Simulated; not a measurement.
# K2SO4 (Cmcm): V_K (site 2), q = 0

Aim: the structure, spin and electronic states of V_K (site 2) in K2SO4 (Cmcm) with charge 0. The model is a cell of 56 host atoms with 1 K taken out.

Method: plane-wave PAW DFT, PBEsol; relaxation and single points of a defect supercell.

## 1. The structure

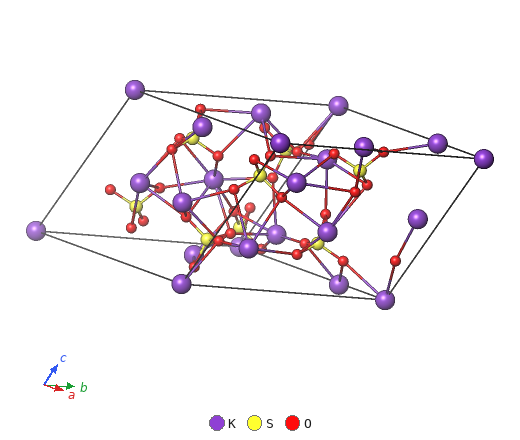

The starting structure, seen slightly off an axis (potassium purple, sulfur yellow, oxygen red). Bonds to atoms that aren't drawn are left out. Some periodic images of atoms are drawn too.

The cell holds 55 atoms: 15 K, 8 S and 32 O. Its edges and angles: a = 12.642 Å, b = 9.843 Å, c = 11.512 Å, α = 72.1°, β = 47.8°, γ = 60.1°. It derives from K2SO4 (space group Cmcm). Nearest the centre at fractional (0.565, 0.245, 0.767): O33 at 2.77 Å, O54 at 2.90 Å, O41 at 2.90 Å, O25 at 2.90 Å, O55 at 2.95 Å, O26 at 3.01 Å, O43 at 3.03 Å, S19 at 3.34 Å.

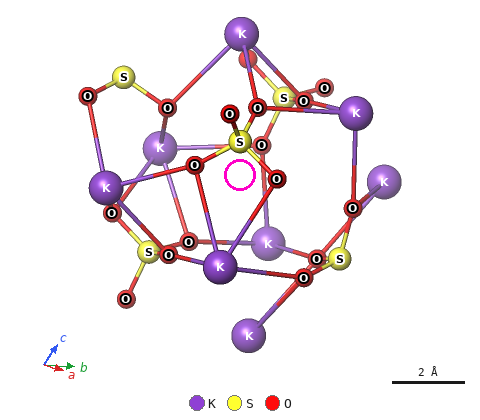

The atoms within 5 Å of the centre. A ring marks the centre wherever it is empty.

Screening for the image-charge correction: ε∞ = (2.29, 2.31, 2.28), ε0 = principal values (5.68, 6.17, 24.79), from a response run on this crystal (DFPT, PBEsol) at that run's own cell.

The cell's shortest repeat is 9.8 Å. The defect is built on the structure that the defect-free cell relaxes to from random displacements, which lies below the symmetric one at these k-points.

The run is spin-polarised, with the moment locked to 1 μB.

## 2. Relaxation, PBEsol

Each atom starts 0.05 Å or so off its site in a random direction. Forces are taken at one point at (¼, ¼, ¼). The electron count is odd, so at least one spin is unpaired; this run locks the moment at 1 μB.

File q0_M1.relax/input.yaml:

```yaml
crystal:
  lattice:
    - [-0.0129981, 9.88623342, 7.87992937]
    - [5.88527326, 0.0, 7.88951006]
    - [5.89827136, 9.88623342, 0.00958069]
  atoms:
    - { symbol: K, position: [0.06500684, 0.74455951, 0.26695278] }
    - { symbol: K, position: [0.01711969, 0.67345257, 0.81487616] }
    - { symbol: K, position: [0.51710267, 0.173522, 0.31488386] }
    - { symbol: K, position: [0.4947052, 0.81489221, 0.17331813] }
    - { symbol: K, position: [0.42341462, 0.76724636, 0.74451333] }
    - { symbol: K, position: [0.92338995, 0.26718904, 0.24454194] }
    - { symbol: K, position: [0.99455034, 0.31489303, 0.67339618] }
    - { symbol: K, position: [0.23294311, 0.26559663, 0.22291465] }
    - { symbol: K, position: [0.27846722, 0.22297917, 0.76566649] }
    - { symbol: K, position: [0.77848385, 0.72298958, 0.2657088] }
    - { symbol: K, position: [0.73292357, 0.76561218, 0.72289119] }
    - { symbol: K, position: [-0.02702793, 0.02851202, -0.01711634] }
    - { symbol: K, position: [0.01564339, -0.01714564, 0.52855312] }
    - { symbol: K, position: [0.51566846, 0.48288248, 0.028514] }
    - { symbol: K, position: [0.47289119, 0.52858888, 0.4829826] }
    - { symbol: S, position: [0.22540886, 0.54596953, 0.44243172] }
    - { symbol: S, position: [0.19242216, 0.53623605, 0.97542355] }
    - { symbol: S, position: [0.69243601, 0.03626541, 0.47539489] }
    - { symbol: S, position: [0.72537873, 0.04590748, 0.94248061] }
    - { symbol: S, position: [0.29590332, 0.97543178, 0.03623101] }
    - { symbol: S, position: [0.28626597, 0.94234337, 0.54591492] }
    - { symbol: S, position: [0.78623719, 0.44236255, 0.04593199] }
    - { symbol: S, position: [0.79591858, 0.47541962, 0.53625832] }
    - { symbol: O, position: [0.3374228, 0.6212442, 0.33930755] }
    - { symbol: O, position: [0.30425794, 0.49957476, 1.00270239] }
    - { symbol: O, position: [0.80424298, -0.00043262, 0.50272489] }
    - { symbol: O, position: [0.83740997, 0.12116826, 0.83924723] }
    - { symbol: O, position: [0.19295304, 1.00286883, 0.00016372] }
    - { symbol: O, position: [0.20199128, 0.83924857, 0.62166369] }
    - { symbol: O, position: [0.70199579, 0.33925866, 0.12152488] }
    - { symbol: O, position: [0.69299292, 0.50280441, 0.50017791] }
    - { symbol: O, position: [0.25009081, 0.05367027, 0.44295074] }
    - { symbol: O, position: [0.37144646, 0.08723149, 0.9518606] }
    - { symbol: O, position: [0.87135553, 0.58730931, 0.45196282] }
    - { symbol: O, position: [0.75013512, 0.55374507, 0.94293659] }
    - { symbol: O, position: [0.0892574, 0.45207237, 0.0872042] }
    - { symbol: O, position: [0.25238263, 0.44348939, 0.55446018] }
    - { symbol: O, position: [0.75239529, 0.94348574, 0.05449916] }
    - { symbol: O, position: [0.58923767, 0.95211959, 0.58714262] }
    - { symbol: O, position: [0.250461, 0.4474339, 0.34306931] }
    - { symbol: O, position: [0.28434893, 0.48656098, 0.81027589] }
    - { symbol: O, position: [0.78439499, 0.98660548, 0.31023585] }
    - { symbol: O, position: [0.7503567, 0.94731346, 0.84323147] }
    - { symbol: O, position: [0.19784884, 0.00027364, 0.20900104] }
    - { symbol: O, position: [0.23621721, 0.03486861, 0.6686586] }
    - { symbol: O, position: [0.73608885, 0.5348298, 0.16877936] }
    - { symbol: O, position: [0.69784988, 0.50019879, 0.70904453] }
    - { symbol: O, position: [0.45905446, 0.84290963, 0.44782145] }
    - { symbol: O, position: [0.41878673, 0.81029391, 0.98618847] }
    - { symbol: O, position: [0.91888691, 0.31032549, 0.48615805] }
    - { symbol: O, position: [0.9590277, 0.34294602, 0.94789529] }
    - { symbol: O, position: [0.09311446, 0.70908189, 0.00052093] }
    - { symbol: O, position: [0.06036969, 0.66905192, 0.53416664] }
    - { symbol: O, position: [0.56035045, 0.16900757, 0.0342306] }
    - { symbol: O, position: [0.59315379, 0.20911595, 0.50048621] }
  host:
    repeats: [1, 1, 1]
    atoms:
      - { symbol: K, position: [0.06500684, 0.74455951, 0.26695278] }
      - { symbol: K, position: [0.01711969, 0.67345257, 0.81487616] }
      # ... 54 more atoms of the perfect host
basis:
  ecutwfc: 420
  xc_grid: 2
hamiltonian:
  xc: pbesol
kpoints:
  mp_grid: { grid: [1, 1, 1], shift: [0.25, 0.25, 0.25] }
magnetization:
  spin_polarized: true
  initial_magnetization: 1
  spin_locking: { lock_magnetization: hard }
scf:
  occupations: { method: fixed }
  max_iter: 100
output:
  forces: true
  charged_corrections:
    epsilon: [2.29, 2.31, 2.28]
    static_epsilon: [[24.79, 0.0, 0.03], [0.0, 5.68, 0.0], [0.03, 0.0, 6.17]]
    defect_position: [0.564869, 0.244619, 0.767043]
relax:
  f_tol: 0.02
  max_steps: 80
  random_displacement: { amplitude: 0.05, seed: 7713 }
checkpoint:
  write: "../q0_M1.relax.run"
  compress: false
  write_wavefunctions: true
  write_every: 100000
```

On the command line:

```console
$ dft run input.yaml --threads 4 --pin off --max-ram 7536MiB --backend cpu --events-out ev --progress --plain --runs-dir out
```

Numbers of over 12 decimals in the logs are rounded to 6 here.

The log of the run:

```text
[... repeated set-up lines and file paths are left out, and long positions are rounded to six places ...]
Engine: dft, aarch64-unknown-linux-gnu
Pseudopotentials: kind: paw
Pseudopotential: K, paw, valence charge 9, recommended cutoff 420 eV (normal), K.paw
Pseudopotential: S, paw, valence charge 6, recommended cutoff 420 eV (normal), S.paw
Pseudopotential: O, paw, valence charge 6, recommended cutoff 420 eV (normal), O.paw
Functional definition: PBEsol
  exchange = pbesol_x
  correlation = pbesol_c
Crystal: 55 atoms, lattice volume = 918.986 Å³
Basis set: ecut = 420 eV, 17985 PW (Γ), exchange–correlation on 180×144×160 points (8 copies of the dense FFT grid, shifted against one another)
Bands: 243, of which v1, the nominal top of the filled ones, is band 188 counted from 1 (187 counted from 0)
Symmetry: 1 space group operations
k-points: 1
Non-local potential: K, projectors of the file, l = 0: 3, l = 1: 2, l = 2: 2
Non-local potential: S, projectors of the file, l = 0: 2, l = 1: 2, l = 2: 2
Non-local potential: O, projectors of the file, l = 0: 2, l = 1: 2, l = 2: 1
PAW form: soft (Blöchl's): semilocal exchange-correlation on the pseudo side does not see the compensation charge
PAW frozen core: K, regenerated for the run's functional, and the local potential with it (the file was generated under x = pbe(κ = 0.804, μ = 0.219515), c = pbe(β = 0.066725))
PAW frozen core: S, regenerated for the run's functional, and the local potential with it (the file was generated under x = pbe(κ = 0.804, μ = 0.219515), c = pbe(β = 0.066725))
PAW frozen core: O, regenerated for the run's functional, and the local potential with it (the file was generated under x = pbe(κ = 0.804, μ = 0.219515), c = pbe(β = 0.066725))
PAW one-centre angular grid: K, 110 points (default); XC on 64 Gauss nodes
PAW one-centre angular grid: S, 110 points (default); XC on 64 Gauss nodes
PAW one-centre angular grid: O, 110 points (default); XC on 64 Gauss nodes
Initial density: superposition of atomic densities (chi_scale 0.1, normalization cell, long waves kept (reshape's long-wave potential 0.34 eV rms))
Starting moments: Σ|m| = 1 μB on 55 of 55 sites
Initial wavefunctions: pseudopotential atomic-orbital guess
Functional: x = pbesol(κ = 0.804, μ = 0.123457), c = pbesol(β = 0.046)
SCF iter   1: F=—  HF=-47826.967853 eV  |F-HF|=—  |Δ(HF+E_count)|=         —  Δρ=4.24e-2 (↑3.95e-2 ↓4.24e-2)  dr2=1.13e2  dr2_m=4.65e-1  M=1.000 μB ∫|m|=1.055 μB  β_m=0.30  ethr=3.10e-3  ⟨swp⟩=6.0  Hψ=1656  notcnv=0  defer=106
preconditioner: auto → Resta (q_TF=auto, 2.350 Å⁻¹)  ε∞=3.1  [insulator: Δε(μ)=0.080 eV  Ē_g=15.859 eV  n_scr=214 (ndim 8)  ℏωp=22.8 eV  f_vac=0.024  ε∞_Penn≈3.1]
spin=Collinear: Resta preconditioning applied to the charge; magnetization (m = ρ↑ − ρ↓) channel mixes plain (no charge-response kernel on spin).
SCF iter   2: F=—  HF=-47802.317470 eV  |F-HF|=—  |Δ(HF+E_count)|=    2.47e1  Δρ=2.72e-2 (↑2.48e-2 ↓2.72e-2)  dr2=4.18e1  dr2_m=2.33e-1  M=1.000 μB ∫|m|=1.084 μB  β_m=0.48  ethr=3.10e-3  ⟨swp⟩=3.5  Hψ=861  notcnv=0  defer=107
SCF iter   3: F=—  HF=-47791.443840 eV  |F-HF|=—  |Δ(HF+E_count)|=    1.09e1  Δρ=2.97e-2 (↑1.41e-2 ↓2.97e-2)  dr2=1.91e1  dr2_m=8.05e-1  M=1.000 μB ∫|m|=1.192 μB  β_m=0.40  ethr=3.10e-3  ⟨swp⟩=4.5  Hψ=1162  notcnv=0  defer=106
SCF iter   4: F=—  HF=-47788.412098 eV  |F-HF|=—  |Δ(HF+E_count)|=    3.03e0  Δρ=1.63e-2 (↑5.95e-3 ↓1.63e-2)  dr2=4.75e0  dr2_m=4.46e-1  M=1.000 μB ∫|m|=1.173 μB  β_m=0.60  ethr=3.10e-3  ⟨swp⟩=2.5  Hψ=824  notcnv=0  defer=106
SCF iter   5: F=—  HF=-47788.274205 eV  |F-HF|=—  |Δ(HF+E_count)|=   1.38e-1  Δρ=1.42e-2 (↑5.66e-3 ↓1.42e-2)  dr2=3.46e0  dr2_m=2.92e-1  M=1.000 μB ∫|m|=1.162 μB  β_m=0.54  ethr=1.27e-3  ⟨swp⟩=3.5  Hψ=844  notcnv=0  defer=107
SCF iter   6: F=—  HF=-47788.447462 eV  |F-HF|=—  |Δ(HF+E_count)|=   1.73e-1  Δρ=1.83e-2 (↑3.63e-3 ↓1.83e-2)  dr2=5.47e0  dr2_m=5.57e-1  M=1.000 μB ∫|m|=1.201 μB  β_m=0.42  ethr=9.22e-4  ⟨swp⟩=3.5  Hψ=703  notcnv=0  defer=107
SCF iter   7: F=—  HF=-47787.906154 eV  |F-HF|=—  |Δ(HF+E_count)|=   5.41e-1  Δρ=1.13e-2 (↑1.71e-3 ↓1.13e-2)  dr2=2.01e0  dr2_m=2.56e-1  M=1.000 μB ∫|m|=1.182 μB  β_m=0.43  ethr=9.22e-4  ⟨swp⟩=2.0  Hψ=668  notcnv=0  defer=107
SCF iter   8: F=—  HF=-47787.927157 eV  |F-HF|=—  |Δ(HF+E_count)|=   2.10e-2  Δρ=1.29e-2 (↑1.78e-3 ↓1.29e-2)  dr2=2.67e0  dr2_m=3.19e-1  M=1.000 μB ∫|m|=1.176 μB  β_m=0.35  ethr=5.36e-4  ⟨swp⟩=2.5  Hψ=401  notcnv=0  defer=107
SCF iter   9: F=—  HF=-47787.889248 eV  |F-HF|=—  |Δ(HF+E_count)|=   3.79e-2  Δρ=9.09e-3 (↑1.01e-3 ↓9.09e-3)  dr2=1.29e0  dr2_m=1.73e-1  M=1.000 μB ∫|m|=1.162 μB  β_m=0.29  ethr=5.36e-4  ⟨swp⟩=2.0  Hψ=444  notcnv=0  defer=107
SCF iter  10: F=—  HF=-47787.830327 eV  |F-HF|=—  |Δ(HF+E_count)|=   5.89e-2  Δρ=1.05e-2 (↑1.03e-3 ↓1.05e-2)  dr2=1.66e0  dr2_m=2.30e-1  M=1.000 μB ∫|m|=1.153 μB  β_m=0.29  ethr=3.43e-4  ⟨swp⟩=2.5  Hψ=446  notcnv=0  defer=107
SCF iter  11: F=—  HF=-47787.860112 eV  |F-HF|=—  |Δ(HF+E_count)|=   2.98e-2  Δρ=9.17e-3 (↑9.27e-4 ↓9.17e-3)  dr2=1.18e0  dr2_m=1.67e-1  M=1.000 μB ∫|m|=1.164 μB  β_m=0.53  ethr=3.43e-4  ⟨swp⟩=2.0  Hψ=446  notcnv=0  defer=107
[...]
relax step   4: F+E_penalty+E_count = -47789.37794321 eV  Δ(F+E_penalty+E_count) = -8.593e-2 eV  max|allowed force component| = 9.604e-2 eV/Å  Δτ_max = 0.1414 Å  (18 SCF iters, dr2 threshold 9.31e-5 eV, accepted)
relax step   5: F+E_penalty+E_count = -47789.38532733 eV  Δ(F+E_penalty+E_count) = -7.384e-3 eV  max|allowed force component| = 1.026e-1 eV/Å  Δτ_max = 0.0703 Å  (18 SCF iters, dr2 threshold 5.77e-7 eV, accepted)
relax step   6: F+E_penalty+E_count = -47789.39225137 eV  Δ(F+E_penalty+E_count) = -6.924e-3 eV  max|allowed force component| = 3.553e-2 eV/Å  Δτ_max = 0.0757 Å  (18 SCF iters, dr2 threshold 6.58e-7 eV, accepted)
relax step   7: F+E_penalty+E_count = -47789.39298754 eV  Δ(F+E_penalty+E_count) = -7.362e-4 eV  max|allowed force component| = 6.302e-2 eV/Å  Δτ_max = 0.0498 Å  (20 SCF iters, accepted)
relax step   8: F+E_penalty+E_count = -47789.39487209 eV  Δ(F+E_penalty+E_count) = -1.885e-3 eV  max|allowed force component| = 2.898e-2 eV/Å  Δτ_max = 0.0258 Å  (16 SCF iters, dr2 threshold 4.76e-7 eV, accepted)
relax step   9: F+E_penalty+E_count = -47789.39529527 eV  Δ(F+E_penalty+E_count) = -4.232e-4 eV  max|allowed force component| = 3.823e-2 eV/Å  Δτ_max = 0.0158 Å  (17 SCF iters, accepted)
relax step  10: F+E_penalty+E_count = -47789.39596083 eV  Δ(F+E_penalty+E_count) = -6.656e-4 eV  max|allowed force component| = 2.466e-2 eV/Å  Δτ_max = 0.0186 Å  (18 SCF iters, accepted)
relax step  11: F+E_penalty+E_count = -47789.39624463 eV  Δ(F+E_penalty+E_count) = -2.838e-4 eV  max|allowed force component| = 2.696e-2 eV/Å  Δτ_max = 0.0271 Å  (18 SCF iters, accepted)
relax step  12: F+E_penalty+E_count = -47789.39630289 eV  Δ(F+E_penalty+E_count) = -5.826e-5 eV  max|allowed force component| = 2.092e-2 eV/Å  Δτ_max = 0.0134 Å  (17 SCF iters, accepted)
[...]
relax step  13: F+E_penalty+E_count = -47789.39635582 eV  Δ(F+E_penalty+E_count) = -5.294e-5 eV  max|allowed force component| = 1.513e-2 eV/Å  Δτ_max = 0.0030 Å  (13 SCF iters, accepted)
NSCF: frozen V_eff on 1 k-points
the band table was solved once a step of the walk had ended and its energy, with any forces and stress, was formed, with the checks that follow a solve (2454 applications of the Hamiltonian). They found nothing against the state; [...]
SCF converged after 13 iterations
Stability checked in part: among states of this total moment the steps that led to this state did not find it unstable. No probe was made; neither looks for a lower state of another moment (fixed_total_moment; see scf.lower_state_search)
Magnetization: 1.0000 μB (188.0000 up, 187.0000 down)
Absolute magnetization: 1.1249 μB (∫|ρ↑−ρ↓|, with the PAW one-centre terms)
Spin contamination: 0.0005 ħ² per cell (⟨S²⟩ above its minimum at these occupations)
Per-site moments (μB) at R_I (Å): [(-0.00027079, 1.099323), (-0.000238661, 1.149902), (-0.000213919, 1.148320), [... 52 left out ...]
Free energy (F): -47789.396356 eV
Harris-Foulkes:  -47789.396356 eV  (|F-HF|=1.46e-9)
Internal energy: -47789.396356 eV  (E = F + TS)
E sigma→0 (E₀):  -47789.396356 eV
Fermi energy:    2.734919 (↑ 2.676990, ↓ 2.734919) eV
--- Per-component energies (eV) ---
  E_band       = -2590.806724
  E_kinetic    = 10392.706922
  E_local      = -24949.750430  (includes V_loc(G=0)·N_el)
  E_nonlocal   = 1957.744307
  E_hartree    = 8911.054325
  E_xc         = -5123.560728
  E_vxc        = -6173.772929  (∫ρ·V_xc dr)
  E_paw        = -20987.473251  (= ΣΔE_a)
  E_vpaw       = -1639.921539  (= ΣTr[D̂ρ^β])
  E_aug_tail   = 0.077990  (compensation charges beyond the density's cutoff)
  E_ewald      = -17993.438574
  E_core_change = 3.243085  (= ΣΔE_core)
  E_smearing   = -0.000000  (= −TS)
  E_closure    = 0.000000  (closes the sum)
  Σ components = -47789.396356   (vs F -47789.396356, Δ=0.00e0)
--- Forces (eV/Å), atoms counted from 1 ---
  atom   1  K     -0.00036647     0.00035059     0.00096297
  atom   2  K      0.00023196     0.00044680     0.00019627
  [... 16 atoms left out ...]
  atom  19  S      0.00467708     0.00285753     0.00872941
  [... 5 atoms left out ...]
  atom  25  O     -0.00082726    -0.00111207    -0.00057025
  atom  26  O     -0.00151119     0.00087351     0.00063481
  [... 4 atoms left out ...]
  atom  31  O      0.00009792     0.00006176    -0.00008658
  [... 1 atom left out ...]
  atom  33  O      0.00015825    -0.00021504    -0.01058892
  [... 7 atoms left out ...]
  atom  41  O      0.00309686     0.00013476     0.00105626
  [... 1 atom left out ...]
  atom  43  O     -0.00118528    -0.00149417    -0.00027566
  [... 3 atoms left out ...]
  atom  47  O     -0.00045990    -0.00247420     0.00157638
  [... 6 atoms left out ...]
  atom  54  O     -0.00265896     0.00118174    -0.00148370
  atom  55  O     -0.00366462     0.00264270    -0.00094478
  max |Σ_I F_I| component: 2.60e-5 eV/Å
--- Band table (eV) ---
  k-point 0 ↑: bands = ["-24.9345", "-24.9336", "-24.8997", "-24.8856", [... 235 left out ...] "12.2849", "12.3105", "12.3518", "12.3719"]
  k-point 0 ↓: bands = ["-24.9345", "-24.9337", "-24.8998", "-24.8856", [... 235 left out ...] "12.2942", "12.3199", "12.3626", "12.3845"]
--- Relaxed structure (13 steps of the walk, 13 accepted, 0 SCFs on fresh bases) ---
  F+E_penalty+E_count = -47789.39635582 eV   max|allowed force component| = 1.513e-2 eV/Å
  atoms:
    - { symbol: K, position: [0.080076, 0.741337, 0.258015] }
    - { symbol: K, position: [0.010462, 0.675804, 0.821039] }
    [... 16 atoms left out ...]
    - { symbol: S, position: [0.718473, 0.045693, 0.954918] }
    [... 5 atoms left out ...]
    - { symbol: O, position: [0.293997, 0.515678, 1.005639] }
    - { symbol: O, position: [0.815845, -0.005684, 0.483751] }
    [... 4 atoms left out ...]
    - { symbol: O, position: [0.705574, 0.509496, 0.489618] }
    [... 1 atom left out ...]
    - { symbol: O, position: [0.391262, 0.040846, 0.956451] }
    [... 7 atoms left out ...]
    - { symbol: O, position: [0.287879, 0.514797, 0.797472] }
    [... 1 atom left out ...]
    - { symbol: O, position: [0.757385, 0.941572, 0.849724] }
    [... 3 atoms left out ...]
    - { symbol: O, position: [0.722406, 0.521874, 0.685328] }
    [... 6 atoms left out ...]
    - { symbol: O, position: [0.547834, 0.150106, 0.058807] }
    - { symbol: O, position: [0.599967, 0.200984, 0.485059] }
```

The job ended after 8.2 min (4 threads of Arm Neoverse V1, shared host; peak memory 2.7 GiB; 32 min of CPU time).

The steps of the relaxation:

```
step  energy less that of the first step (eV)  largest force component (eV/Å)
   1                                   0.0000                          4.7794
   2                                  -0.9357                          2.9210
   3                                  -1.4937                          0.9440
   4                                  -1.5796                          0.0960
   5                                  -1.5870                          0.1026
   6                                  -1.5939                          0.0355
   7                                  -1.5947                          0.0630
   8                                  -1.5966                          0.0290
   9                                  -1.5970                          0.0382
  10                                  -1.5977                          0.0247
  11                                  -1.5979                          0.0270
  12                                  -1.5980                          0.0209
  13                                  -1.5980                          0.0151
```

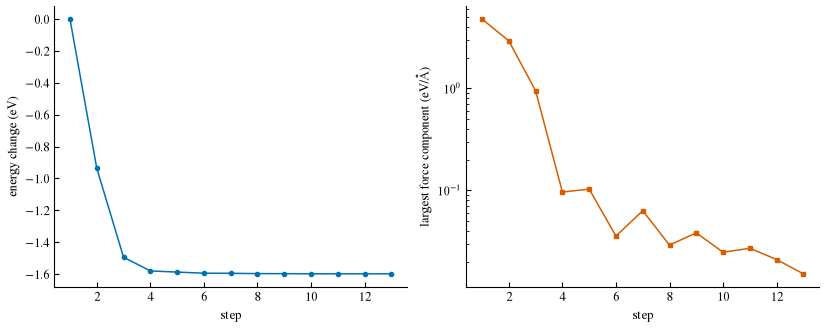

Energy and largest force along the relaxation.

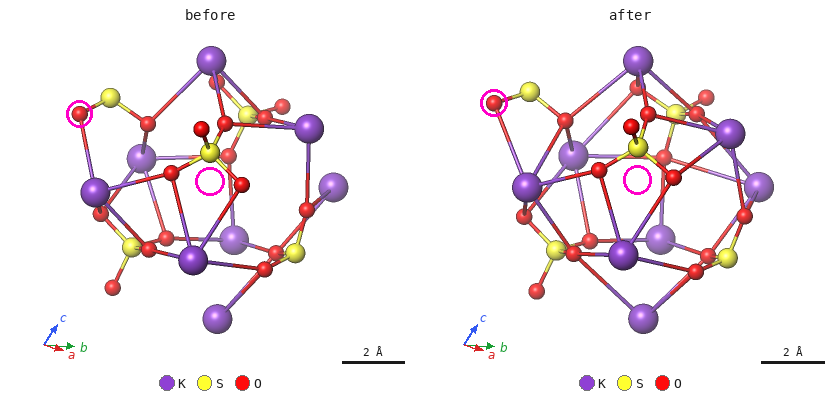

Before and after: the atoms that start within 5 Å of the centre. O49, which moves most, is ringed if it is among them. A ring with no atom in it marks the empty centre.

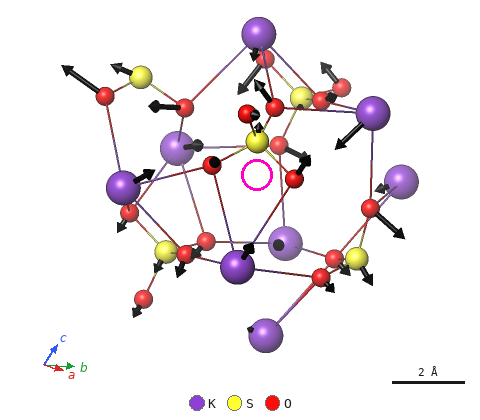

Displacements in the relaxation from the typed sites near the centre, exaggerated, the mean shift taken out; the longest in the cell stands for 0.44 Å. A ring marks the centre wherever it is empty.

The atoms that moved most (Å, from the sites as typed, ahead of the random displacement, the mean shift of all atoms taken out):

```
atom      dx      dy      dz  length
 O49  -0.026  -0.035  -0.435   0.437
 O33  -0.246   0.242  -0.208   0.403
 O29   0.372  -0.052  -0.015   0.376
 O47  -0.013   0.009   0.366   0.367
 O36  -0.361  -0.023   0.019   0.362
 K14  -0.345  -0.100  -0.042   0.362
 O34  -0.233  -0.063   0.203   0.316
  K9   0.064   0.267   0.138   0.307
```

The largest force component ends at 0.0151 eV/Å, within the tolerance of 0.02 eV/Å. The energy fell by 1.60 eV, counted from the randomly displaced start.

Neighbours of the ideal centre at the end:

```csv
atom,distance (Å)
O33,2.979
O41,3.015
O25,3.023
O54,3.083
O55,3.107
O43,3.138
O26,3.163
S19,3.395
S17,3.421
K9,3.450
```

(Continued in part 2 of 2.)

[Logs are printed without paths, hosts, clocks, repeated set-up lines and the standing remarks that a program may print on its own settings, such as how far it seeks lower states.]

[Hosts, paths, dates, database ids (printed as entryN), source tags and the programs' standing remarks are cut or masked in the printed files.]

[A defect's name tells the site on which it was built; relaxed atoms can leave that site.]

[For some hosts the program warned that the k-mesh of the response run may be too coarse for force constants and the static dielectric constant; such warnings are not shown here.]
